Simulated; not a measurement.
## Single-point calculation, with input and output: Ag3H3

The run: single-point calculation of Ag3H3 ((AgH)3 ring), multiplicity 3. Method and program: UKS PBE-D4/def2-TZVP.

The geometry comes from this level: PBE0-D4/def2-TZVP.

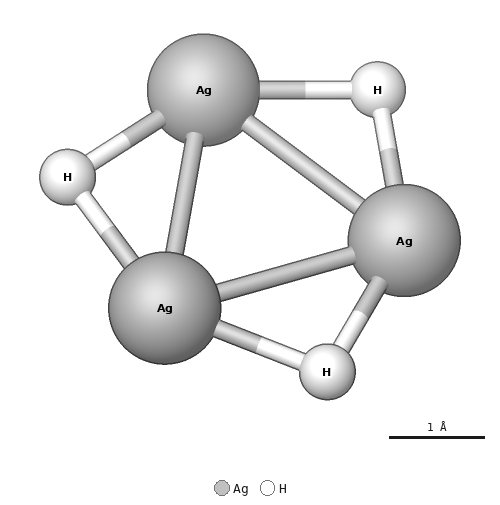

Fig. 1: The structure as given in the input (ball-and-stick view, seen at a tilt). Sticks mark near contacts. Bond lengths as drawn: Ag–Ag 2.72 Å and Ag–H 1.85 Å.

## Input file
```yaml
crystal:
  periodic: [false, false, false]
  atoms:
    - {symbol: Ag, position_ang: [1.390021, -0.635957, 0.366786]}
    - {symbol: H, position_ang: [1.649071, 1.180608, 0.157475]}
    - {symbol: Ag, position_ang: [-0.115767, 1.548432, -0.245141]}
    - {symbol: H, position_ang: [-1.798657, 0.823158, -0.474663]}
    - {symbol: Ag, position_ang: [-1.274256, -0.912473, -0.121649]}
    - {symbol: H, position_ang: [0.149589, -2.003767, 0.317181]}
basis:
  gaussian: {orbitals: def2-TZVP, initial_orbitals: start.molden}
magnetization: {spin_polarized: true, initial_magnetization: 2}
hamiltonian: {xc: pbe, dispersion: d4}
scf: {omitted_lower_state_checks: [starts]}
output: {orbitals: {seedname: orbitals}}
```

Launched with:
```bash
dft run in.yaml --threads 4 --pin off --events-out ev --progress --plain --max-ram 3916MiB
```

## The program's output
```
Functional definition: PBE
  name "PBE"
  cite "Perdew, Burke & Ernzerhof, Phys. Rev. Lett. 77, 3865 (1996) doi:10.1103/PhysRevLett.77.3865"
  parent pbe
  parameter kappa = 0.804
  parameter beta = 0.06672455060314922
  exchange = pbe_x(kappa = kappa, mu = beta*pi^2/3)
  correlation = pbe_c(beta = beta)
these checks for a lower state are left out or cut short: starts
1191 factors; their error is unknown
mean field evaluation 1: about -12046.5459 eV, gradient 4.6e0 eV
mean field evaluation 2: about -12046.7163 eV, gradient 1.8e-1 eV
mean field evaluation 4: about -12046.7152 eV, gradient 2.7e-3 eV
mean field evaluation 8: about -12046.7193 eV, gradient 7.0e-2 eV
mean field evaluation 16: about -12046.7211 eV, gradient 5.5e-4 eV
mean field -12046.72111950 eV, -442.7088355808 hartree, gradient 2.3e-6 eV, S^2 2.005627; 0 other end points of the search recorded, 0 dependent functions left out
reference -12046.72117110 eV, -442.7088374770 hartree; 31, 29 occupied and 107, 109 virtual orbitals, 1191 factors
Total energy: -12046.97082786 eV, -442.7180121936 hartree
Checks for a lower state left out: starts
```

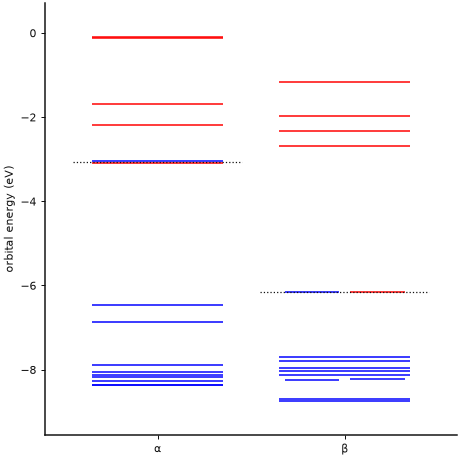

Fig. 2: Orbital energies near the frontier for α and β spins; the dotted line parts filled from empty levels, and levels within 0.02 eV of each other stand side by side. α: highest filled −3.04 eV, lowest empty −3.10 eV, −0.06 eV apart; β: highest filled −6.16 eV, lowest empty −6.15 eV, 0.01 eV apart.

## Results in brief

| quantity | value |
| --- | --- |
| outcome | converged |
| total energy | −12046.9708 eV |
| mean-field energy | −12046.7212 eV |
| dispersion energy | −0.2497 eV |
| ⟨S²⟩ | 2.006 |
| SCF solution under orbital rotations | stable |
| HOMO (either spin) | −3.04 eV |
| LUMO (either spin) | −6.15 eV |
| hardware | 4 threads of Intel Xeon @ 2.60GHz, 23 GiB of memory available, shared host |
| wall time | 7 s (CPU time 26 s) |
| peak memory | 0.36 GiB |
